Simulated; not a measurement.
# Geometry relaxation of NiRhAs (part 1 of 2)

System: NiRhAs (6 atoms in the cell).
Method: DFT PBEsol, scalar-relativistic, plane waves, PAW, no spin polarisation.

The structure derives from an entry of the Crystallography Open Database. It belongs to a series of runs on one base structure; here: the database's cell, atoms relaxed. Figures and captions count atoms from 1; the log counts them from 0 in places.

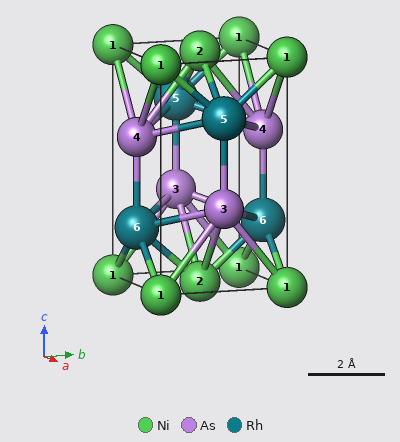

The starting structure (ball-and-stick view of the cell of the calculation, seen slightly off an axis; atoms are numbered from 1 in the order of the input). An atom can appear more than once, as a periodic image.

**Summary**

- outcome: converged
- space group (tolerance 0.01 Å): P4/nmm (129)
- electrons treated: 100
- free energy: −33916.1019 eV
- Fermi energy: 19.407 eV
- gap on the k-point mesh: none (metallic)
- pressure: −2.97 GPa
- final volume: 78.30 Å³
- largest force (length of the vector) at the end: under 0.001 eV/Å
- final cell: a = 3.565 Å, b = 3.565 Å, c = 6.161 Å, α = 90.00°, β = 90.00°, γ = 90.00°
- hardware: 1 thread of Arm Neoverse V2, 24 GiB of memory available, shared host
- wall time: 3.5 min
- peak memory: 0.57 GiB

Warnings of the run: the SCF threshold is looser than advised for the printed stress. The run has no spin polarisation, so a magnetic state may lie lower.

**The input**
```yaml
crystal:
  lattice:
    - [3.565, 0.0, 0.0]
    - [0.0, 3.565, 0.0]
    - [0.0, 0.0, 6.161]
  atoms:
    - { symbol: Ni, position: [0.0, 0.0, 0.0] }
    - { symbol: Ni, position: [0.5, 0.5, 0.0] }
    - { symbol: As, position: [0.0, 0.5, 0.357] }
    - { symbol: As, position: [0.5, 0.0, 0.643] }
    - { symbol: Rh, position: [0.0, 0.5, 0.75] }
    - { symbol: Rh, position: [0.5, 0.0, 0.25] }
basis:
  ecutwfc: 420
kpoints:
  mp_grid: { grid: [10, 10, 6] }
hamiltonian:
  xc: pbesol
scf:
  occupations: { method: gaussian, width: 0.1 }
output:
  forces: true
  stress: true
  eigenvalues: true
relax:
  adjacent_minimum: "off"
  f_tol: 0.01
  max_steps: 40
```

Launch command:
```bash
dft run input.yaml --threads 1 --pin off --max-ram 2560MiB --backend cpu --events-out ev --progress --plain --runs-dir out
```

**The program's output**
```
Warning: output.stress: scf.convergence.dr2_threshold = 1e-7 eV (the SCF's general default) is looser than the 6e-10 eV advised for a printed stress (1e-10 eV for each atom of the cell: 6). What an SCF threshold leaves in a stress goes as its square root, and in the free energy as the threshold itself, and one threshold admits the most on a small cell: of the crystals measured, under no hybrid functional and no lock of the moments, on runs that ended without the residual-converged pass, on stresses that held no estimate of that error, the worst erred by over 100 MPa in a component at 1e-7 eV an atom and by under 5 at 1e-10. Every solve of this run answers to scf.convergence.dr2_threshold, and the tensor of one is reported: a single SCF on the reported geometry and on this run's grids (its basis.xc_grid and basis.ecutrho_ratio typed), with scf.convergence.dr2_threshold at 6e-10 eV or tighter, prints it and tightens no other solve. Else set scf.convergence.dr2_threshold to 6e-10 eV or tighter. The threshold is an SCF's pass mark: one that does not reach it within its budget of iterations ends unconverged, or closes short of it on a stop that the run arms, and scf.convergence.dr2_threshold's page says what that costs each kind of run
Engine: dft, aarch64-unknown-linux-gnu
Pseudopotentials: kind: paw
Pseudopotential: Ni, paw, valence charge 18, recommended cutoff 420 eV (normal), Ni.paw
Pseudopotential: As, paw, valence charge 15, recommended cutoff 420 eV (normal), As.paw
Pseudopotential: Rh, paw, valence charge 17, recommended cutoff 420 eV (normal), Rh.paw
Functional definition: PBEsol
  exchange = pbesol_x
  correlation = pbesol_c
Crystal: 6 atoms, lattice volume = 78.302 Å³
Basis set: ecut = 420 eV, 1537 PW (Γ), exchange–correlation on 48×48×90 points (8 copies of the dense FFT grid, shifted against one another)
Bands: 60, of which v1, the nominal top of the filled ones, is band 50 counted from 1 (49 counted from 0)
Symmetry: 16 space group operations
Space group: P4/nmm (ITA 129), of the structure as read, at distance tolerance 4.3e-5 Å
k-points: 84 of 600
Non-local potential: Ni, projectors of the file, l = 0: 3, l = 1: 2, l = 2: 3, l = 3: 1
Non-local potential: As, projectors of the file, l = 0: 2, l = 1: 2, l = 2: 3, l = 3: 1
Non-local potential: Rh, projectors of the file, l = 0: 3, l = 1: 2, l = 2: 2, l = 3: 1
PAW form: soft (Blöchl's): semilocal exchange-correlation on the pseudo side does not see the compensation charge
PAW frozen core: Ni, regenerated for the run's functional, and the local potential with it (the file was generated under x = pbe(κ = 0.804, μ = 0.2195149727645171), c = pbe(β = 0.06672455060314922))
PAW frozen core: As, regenerated for the run's functional, and the local potential with it (the file was generated under x = pbe(κ = 0.804, μ = 0.2195149727645171), c = pbe(β = 0.06672455060314922))
PAW frozen core: Rh, regenerated for the run's functional, and the local potential with it (the file was generated under x = pbe(κ = 0.804, μ = 0.2195149727645171), c = pbe(β = 0.06672455060314922))
PAW one-centre angular grid: Ni, 590 points (default); XC on 64 Gauss nodes
PAW one-centre angular grid: As, 590 points (default); XC on 64 Gauss nodes
PAW one-centre angular grid: Rh, 590 points (default); XC on 64 Gauss nodes
Initial density: superposition of atomic densities (neutral atoms: chi_scale 0, normalization atom), corrected by the library's trained network
Initial wavefunctions: pseudopotential atomic-orbital guess
Functional: x = pbesol(κ = 0.804, μ = 0.12345679012345678), c = pbesol(β = 0.046)
SCF iter   1: F=—  HF=-33913.000257 eV  |F-HF|=—  |Δ(HF+E_count)|=         —  Δρ=1.59e-2  dr2=1.15e-1  ethr=1.77e-3  ⟨swp⟩=5.4  Hψ=16722  notcnv=0  defer=10
preconditioner: auto → Kerker (q_TF=auto, 2.842 Å⁻¹)  [metal: Δε(μ)=0.022 eV  Ē_g=7.855 eV  σ=0.100 eV  W_gap=0.12  n_scr=36 (ndim 8)  ℏωp=29.1 eV  f_vac=0.000  D(μ)=2.43/eV (n_scr^D=16)]
SCF iter   2: F=—  HF=-33912.980825 eV  |F-HF|=—  |Δ(HF+E_count)|=   1.94e-2  Δρ=5.50e-3  dr2=1.46e-2  ethr=1.15e-4  ⟨swp⟩=2.5  Hψ=8526  notcnv=0  defer=117
SCF iter   3: F=—  HF=-33912.978705 eV  |F-HF|=—  |Δ(HF+E_count)|=   2.12e-3  Δρ=1.26e-3  dr2=6.40e-4  ethr=1.46e-5  ⟨swp⟩=2.0  Hψ=6312  notcnv=0  defer=117
SCF iter   4: F=—  HF=-33912.978644 eV  |F-HF|=—  |Δ(HF+E_count)|=   6.12e-5  Δρ=2.77e-4  dr2=5.05e-5  ethr=6.40e-7  ⟨swp⟩=2.0  Hψ=7854  notcnv=0  defer=117
SCF iter   5: F=—  HF=-33912.978635 eV  |F-HF|=—  |Δ(HF+E_count)|=   8.74e-6  Δρ=2.01e-4  dr2=4.48e-5  ethr=5.05e-8  ⟨swp⟩=2.0  Hψ=7837  notcnv=0  defer=117
SCF iter   6: F=—  HF=-33912.978632 eV  |F-HF|=—  |Δ(HF+E_count)|=   3.81e-6  Δρ=7.92e-5  dr2=1.04e-5  ethr=4.48e-8  ⟨swp⟩=2.0  Hψ=5586  notcnv=0  defer=117
SCF iter   7: F=-33912.978630 eV  HF=-33912.978631 eV  |F-HF|=5.06e-7  |Δ(HF+E_count)|=   1.15e-6  Δρ=1.56e-5  dr2=4.90e-7  ethr=2.50e-9  ⟨swp⟩=8.2  Hψ=21914  notcnv=0
SCF 1 converged in 7 iterations: F = -33912.978630 eV  dr2 = 4.90e-7
  greatest PAW one-centre occupation: 1.001 electrons in one spin orbital (limit 2), on the Ni atom at site 1 (counted from 0), in its partial waves of l = 1
relax step   1: F+E_penalty+E_count = -33912.97863001 eV  Δ(F+E_penalty+E_count) = +0.000e0 eV  max|allowed force component| = 2.313e0 eV/Å  Δτ_max = 0.0000 Å  (7 SCF iters, dr2 threshold 2.50e-6 eV, accepted)
Initial density: handed on by an earlier stage of this run
Initial wavefunctions: those handed on with the density
iter 1 solved again at ethr=2.58e-4 eV; its pass at ethr=3.10e-3 eV (dr2=2.58e-1 eV) is discarded
SCF iter   1: F=—  HF=-33913.595111 eV  |F-HF|=—  |Δ(HF+E_count)|=         —  Δρ=2.09e-2  dr2=2.60e-1  ethr=2.58e-4  ⟨swp⟩=1.0  Hψ=18585  notcnv=0  defer=255
preconditioner: auto → Kerker (q_TF=auto, 2.842 Å⁻¹)  [metal: Δε(μ)=0.022 eV  Ē_g=7.911 eV  σ=0.100 eV  W_gap=0.13  n_scr=36 (ndim 8)  ℏωp=29.1 eV  f_vac=0.000  D(μ)=3.52/eV (n_scr^D=36)]
SCF iter   2: F=—  HF=-33913.566681 eV  |F-HF|=—  |Δ(HF+E_count)|=   2.84e-2  Δρ=1.04e-2  dr2=6.75e-2  ethr=2.58e-4  ⟨swp⟩=1.2  Hψ=4754  notcnv=0  defer=255
SCF iter   3: F=—  HF=-33913.554898 eV  |F-HF|=—  |Δ(HF+E_count)|=   1.18e-2  Δρ=2.50e-3  dr2=6.57e-3  ethr=6.75e-5  ⟨swp⟩=2.1  Hψ=6294  notcnv=0  defer=255
SCF iter   4: F=—  HF=-33913.554652 eV  |F-HF|=—  |Δ(HF+E_count)|=   2.46e-4  Δρ=6.35e-4  dr2=6.45e-4  ethr=6.57e-6  ⟨swp⟩=1.0  Hψ=4736  notcnv=0  defer=255
SCF iter   5: F=—  HF=-33913.554557 eV  |F-HF|=—  |Δ(HF+E_count)|=   9.48e-5  Δρ=4.24e-4  dr2=2.04e-4  ethr=6.45e-7  ⟨swp⟩=2.0  Hψ=7574  notcnv=0  defer=255
SCF iter   6: F=—  HF=-33913.554537 eV  |F-HF|=—  |Δ(HF+E_count)|=   2.01e-5  Δρ=1.47e-4  dr2=4.03e-5  ethr=1.00e-7  ⟨swp⟩=7.8  Hψ=21393  notcnv=0
SCF iter   7: F=-33913.554525 eV  HF=-33913.554528 eV  |F-HF|=2.91e-6  |Δ(HF+E_count)|=   9.17e-6  Δρ=6.13e-5  dr2=3.66e-6  ethr=4.03e-8  ⟨swp⟩=5.9  Hψ=17031  notcnv=0
SCF 2 converged in 7 iterations: F = -33913.554525 eV  dr2 = 3.66e-6
relax step   2: F+E_penalty+E_count = -33913.55452526 eV  Δ(F+E_penalty+E_count) = -5.759e-1 eV  max|allowed force component| = 1.213e0 eV/Å  Δτ_max = 0.1257 Å  (7 SCF iters, dr2 threshold 1.00e-4 eV, accepted)
iter 1 solved again at ethr=2.24e-4 eV; its pass at ethr=3.10e-3 eV (dr2=2.24e-1 eV) is discarded
SCF iter   1: F=—  HF=-33913.975674 eV  |F-HF|=—  |Δ(HF+E_count)|=         —  Δρ=2.17e-2  dr2=2.27e-1  ethr=2.24e-4  ⟨swp⟩=1.1  Hψ=19141  notcnv=0  defer=222
preconditioner: auto → Kerker (q_TF=auto, 2.842 Å⁻¹)  [metal: Δε(μ)=0.005 eV  Ē_g=7.995 eV  σ=0.100 eV  W_gap=0.03  n_scr=36 (ndim 8)  ℏωp=29.1 eV  f_vac=0.000  D(μ)=4.29/eV (n_scr^D=38)]
SCF iter   2: F=—  HF=-33913.938904 eV  |F-HF|=—  |Δ(HF+E_count)|=   3.68e-2  Δρ=1.15e-2  dr2=6.43e-2  ethr=2.24e-4  ⟨swp⟩=1.0  Hψ=4745  notcnv=0  defer=222
SCF iter   3: F=—  HF=-33913.923612 eV  |F-HF|=—  |Δ(HF+E_count)|=   1.53e-2  Δρ=2.39e-3  dr2=1.80e-3  ethr=6.43e-5  ⟨swp⟩=2.1  Hψ=7941  notcnv=0  defer=222
SCF iter   4: F=—  HF=-33913.923714 eV  |F-HF|=—  |Δ(HF+E_count)|=   1.02e-4  Δρ=6.89e-4  dr2=1.68e-4  ethr=1.80e-6  ⟨swp⟩=1.0  Hψ=4795  notcnv=0  defer=222
SCF iter   5: F=—  HF=-33913.923693 eV  |F-HF|=—  |Δ(HF+E_count)|=   2.13e-5  Δρ=2.94e-4  dr2=5.93e-5  ethr=1.68e-7  ⟨swp⟩=2.0  Hψ=8796  notcnv=0  defer=222
SCF iter   6: F=—  HF=-33913.923685 eV  |F-HF|=—  |Δ(HF+E_count)|=   8.26e-6  Δρ=1.18e-4  dr2=1.27e-5  ethr=5.93e-8  ⟨swp⟩=8.8  Hψ=18853  notcnv=0
SCF iter   7: F=-33913.923682 eV  HF=-33913.923684 eV  |F-HF|=2.44e-6  |Δ(HF+E_count)|=   6.63e-7  Δρ=4.32e-5  dr2=2.05e-6  ethr=1.27e-8  ⟨swp⟩=4.8  Hψ=16551  notcnv=0
SCF 3 converged in 7 iterations: F = -33913.923682 eV  dr2 = 2.05e-6
relax step   3: F+E_penalty+E_count = -33913.92368177 eV  Δ(F+E_penalty+E_count) = -3.692e-1 eV  max|allowed force component| = 8.100e-1 eV/Å  Δτ_max = 0.1387 Å  (7 SCF iters, dr2 threshold 9.20e-5 eV, accepted)
iter 1 solved again at ethr=4.41e-4 eV; its pass at ethr=3.10e-3 eV (dr2=4.41e-1 eV) is discarded
SCF iter   1: F=—  HF=-33914.650916 eV  |F-HF|=—  |Δ(HF+E_count)|=         —  Δρ=2.30e-2  dr2=4.45e-1  ethr=4.41e-4  ⟨swp⟩=1.0  Hψ=19216  notcnv=0  defer=116
preconditioner: auto → Kerker (q_TF=auto, 2.842 Å⁻¹)  [metal: Δε(μ)=0.018 eV  Ē_g=8.134 eV  σ=0.100 eV  W_gap=0.10  n_scr=36 (ndim 8)  ℏωp=29.1 eV  f_vac=0.000  D(μ)=4.03/eV (n_scr^D=36)]
SCF iter   2: F=—  HF=-33914.613715 eV  |F-HF|=—  |Δ(HF+E_count)|=   3.72e-2  Δρ=1.27e-2  dr2=1.68e-1  ethr=4.41e-4  ⟨swp⟩=1.2  Hψ=4782  notcnv=0  defer=116
SCF iter   3: F=—  HF=-33914.591188 eV  |F-HF|=—  |Δ(HF+E_count)|=   2.25e-2  Δρ=2.59e-3  dr2=6.37e-3  ethr=1.68e-4  ⟨swp⟩=2.0  Hψ=6999  notcnv=0  defer=116
SCF iter   4: F=—  HF=-33914.590916 eV  |F-HF|=—  |Δ(HF+E_count)|=   2.72e-4  Δρ=9.56e-4  dr2=4.69e-4  ethr=6.37e-6  ⟨swp⟩=1.0  Hψ=4780  notcnv=0  defer=124
SCF iter   5: F=—  HF=-33914.590801 eV  |F-HF|=—  |Δ(HF+E_count)|=   1.15e-4  Δρ=4.07e-4  dr2=1.76e-4  ethr=4.69e-7  ⟨swp⟩=2.0  Hψ=8149  notcnv=0  defer=131
SCF iter   6: F=—  HF=-33914.590788 eV  |F-HF|=—  |Δ(HF+E_count)|=   1.29e-5  Δρ=1.06e-4  dr2=2.84e-5  ethr=1.00e-7  ⟨swp⟩=7.9  Hψ=21564  notcnv=0
SCF iter   7: F=-33914.590781 eV  HF=-33914.590785 eV  |F-HF|=4.09e-6  |Δ(HF+E_count)|=   3.10e-6  Δρ=5.73e-5  dr2=2.06e-6  ethr=2.84e-8  ⟨swp⟩=6.0  Hψ=16743  notcnv=0
SCF 4 converged in 7 iterations: F = -33914.590781 eV  dr2 = 2.06e-6
relax step   4: F+E_penalty+E_count = -33914.59078050 eV  Δ(F+E_penalty+E_count) = -6.671e-1 eV  max|allowed force component| = 2.155e0 eV/Å  Δτ_max = 0.1951 Å  (7 SCF iters, dr2 threshold 1.00e-4 eV, accepted)
iter 1 solved again at ethr=3.71e-4 eV; its pass at ethr=3.10e-3 eV (dr2=3.71e-1 eV) is discarded
SCF iter   1: F=—  HF=-33915.825111 eV  |F-HF|=—  |Δ(HF+E_count)|=         —  Δρ=2.79e-2  dr2=3.76e-1  ethr=3.71e-4  ⟨swp⟩=1.0  Hψ=19166  notcnv=0  defer=163
preconditioner: auto → Kerker (q_TF=auto, 2.842 Å⁻¹)  [metal: Δε(μ)=0.047 eV  Ē_g=8.243 eV  σ=0.100 eV  W_gap=0.25  n_scr=36 (ndim 8)  ℏωp=29.1 eV  f_vac=0.000  D(μ)=0.72/eV (n_scr^D=2)]
SCF iter   2: F=—  HF=-33915.786319 eV  |F-HF|=—  |Δ(HF+E_count)|=   3.88e-2  Δρ=1.44e-2  dr2=9.02e-2  ethr=3.71e-4  ⟨swp⟩=2.0  Hψ=4985  notcnv=0  defer=163
SCF iter   3: F=—  HF=-33915.772804 eV  |F-HF|=—  |Δ(HF+E_count)|=   1.35e-2  Δρ=2.95e-3  dr2=3.70e-3  ethr=9.02e-5  ⟨swp⟩=2.0  Hψ=7134  notcnv=0  defer=163
SCF iter   4: F=—  HF=-33915.772727 eV  |F-HF|=—  |Δ(HF+E_count)|=   7.62e-5  Δρ=1.22e-3  dr2=1.65e-3  ethr=3.70e-6  ⟨swp⟩=2.2  Hψ=6832  notcnv=0  defer=163
SCF iter   5: F=—  HF=-33915.772575 eV  |F-HF|=—  |Δ(HF+E_count)|=   1.52e-4  Δρ=4.18e-4  dr2=1.79e-4  ethr=1.65e-6  ⟨swp⟩=2.3  Hψ=7474  notcnv=0  defer=163
SCF iter   6: F=—  HF=-33915.772559 eV  |F-HF|=—  |Δ(HF+E_count)|=   1.66e-5  Δρ=1.86e-4  dr2=6.64e-5  ethr=1.00e-7  ⟨swp⟩=7.8  Hψ=24597  notcnv=0
SCF iter   7: F=-33915.772529 eV  HF=-33915.772542 eV  |F-HF|=1.27e-5  |Δ(HF+E_count)|=   1.70e-5  Δρ=9.88e-5  dr2=1.17e-5  ethr=6.64e-8  ⟨swp⟩=6.1  Hψ=18023  notcnv=0
SCF 5 converged in 7 iterations: F = -33915.772529 eV  dr2 = 1.17e-5
relax step   5: F+E_penalty+E_count = -33915.77252891 eV  Δ(F+E_penalty+E_count) = -1.182e0 eV  max|allowed force component| = 1.889e0 eV/Å  Δτ_max = 0.1948 Å  (7 SCF iters, dr2 threshold 1.00e-4 eV, accepted)
SCF iter   1: F=—  HF=-33916.140757 eV  |F-HF|=—  |Δ(HF+E_count)|=         —  Δρ=2.13e-2  dr2=2.31e-1  ethr=2.19e-3  ⟨swp⟩=5.0  Hψ=13183  notcnv=0  defer=265
preconditioner: auto → Kerker (q_TF=auto, 2.842 Å⁻¹)  [metal: Δε(μ)=0.018 eV  Ē_g=8.292 eV  σ=0.100 eV  W_gap=0.10  n_scr=36 (ndim 8)  ℏωp=29.1 eV  f_vac=0.000  D(μ)=0.70/eV (n_scr^D=2)]
SCF iter   2: F=—  HF=-33916.113086 eV  |F-HF|=—  |Δ(HF+E_count)|=   2.77e-2  Δρ=1.17e-2  dr2=1.15e-1  ethr=2.31e-4  ⟨swp⟩=1.1  Hψ=5814  notcnv=0  defer=326
SCF iter   3: F=—  HF=-33916.092728 eV  |F-HF|=—  |Δ(HF+E_count)|=   2.04e-2  Δρ=3.05e-3  dr2=2.59e-2  ethr=1.15e-4  ⟨swp⟩=2.0  Hψ=6646  notcnv=0  defer=326
SCF iter   4: F=—  HF=-33916.090022 eV  |F-HF|=—  |Δ(HF+E_count)|=   2.71e-3  Δρ=1.73e-3  dr2=1.68e-3  ethr=2.59e-5  ⟨swp⟩=2.2  Hψ=6355  notcnv=0  defer=326
SCF iter   5: F=—  HF=-33916.089507 eV  |F-HF|=—  |Δ(HF+E_count)|=   5.15e-4  Δρ=6.03e-4  dr2=3.81e-4  ethr=1.68e-6  ⟨swp⟩=2.0  Hψ=7555  notcnv=0  defer=327
SCF iter   6: F=—  HF=-33916.089452 eV  |F-HF|=—  |Δ(HF+E_count)|=   5.56e-5  Δρ=1.85e-4  dr2=5.66e-5  ethr=1.00e-7  ⟨swp⟩=7.9  Hψ=23901  notcnv=0
SCF iter   7: F=-33916.089438 eV  HF=-33916.089442 eV  |F-HF|=4.04e-6  |Δ(HF+E_count)|=   9.77e-6  Δρ=8.19e-5  dr2=3.11e-6  ethr=5.66e-8  ⟨swp⟩=6.0  Hψ=18518  notcnv=0
SCF 6 converged in 7 iterations: F = -33916.089438 eV  dr2 = 3.11e-6
relax step   6: F+E_penalty+E_count = -33916.08943772 eV  Δ(F+E_penalty+E_count) = -3.169e-1 eV  max|allowed force component| = 3.833e-1 eV/Å  Δτ_max = 0.1936 Å  (7 SCF iters, dr2 threshold 1.00e-4 eV, accepted)
SCF iter   1: F=—  HF=-33916.103139 eV  |F-HF|=—  |Δ(HF+E_count)|=         —  Δρ=4.37e-3  dr2=1.35e-2  ethr=6.53e-5  ⟨swp⟩=3.0  Hψ=9971  notcnv=0  defer=347
preconditioner: auto → Kerker (q_TF=auto, 2.842 Å⁻¹)  [metal: Δε(μ)=0.012 eV  Ē_g=8.308 eV  σ=0.100 eV  W_gap=0.07  n_scr=36 (ndim 8)  ℏωp=29.1 eV  f_vac=0.000  D(μ)=0.65/eV (n_scr^D=2)]
SCF iter   2: F=—  HF=-33916.102250 eV  |F-HF|=—  |Δ(HF+E_count)|=   8.89e-4  Δρ=2.18e-3  dr2=4.84e-3  ethr=1.35e-5  ⟨swp⟩=1.0  Hψ=5796  notcnv=0  defer=347
SCF iter   3: F=—  HF=-33916.101542 eV  |F-HF|=—  |Δ(HF+E_count)|=   7.08e-4  Δρ=7.97e-4  dr2=1.13e-3  ethr=4.84e-6  ⟨swp⟩=1.2  Hψ=4742  notcnv=0  defer=347
SCF iter   4: F=—  HF=-33916.101434 eV  |F-HF|=—  |Δ(HF+E_count)|=   1.08e-4  Δρ=2.60e-4  dr2=1.14e-4  ethr=1.13e-6  ⟨swp⟩=1.2  Hψ=4754  notcnv=0  defer=347
iter 5 did not close the SCF: its close was put off for the readings that it lacked (scf_convergence_deferred on its scf_iter line)
SCF iter   5: F=-33916.101410 eV  HF=-33916.101415 eV  |F-HF|=4.22e-6  |Δ(HF+E_count)|=   1.96e-5  Δρ=7.50e-5  dr2=6.09e-6  ethr=1.14e-7  ⟨swp⟩=2.0  Hψ=6356  notcnv=0  defer=347
SCF iter   6: F=-33916.101414 eV  HF=-33916.101415 eV  |F-HF|=8.98e-7  |Δ(HF+E_count)|=   3.60e-8  Δρ=3.55e-5  dr2=1.08e-6  ethr=6.09e-9  ⟨swp⟩=8.1  Hψ=20808  notcnv=0
SCF 7 converged in 6 iterations: F = -33916.101414 eV  dr2 = 1.08e-6
relax step   7: F+E_penalty+E_count = -33916.10141366 eV  Δ(F+E_penalty+E_count) = -1.198e-2 eV  max|allowed force component| = 1.038e-1 eV/Å  Δτ_max = 0.0295 Å  (6 SCF iters, dr2 threshold 9.18e-6 eV, accepted)
```
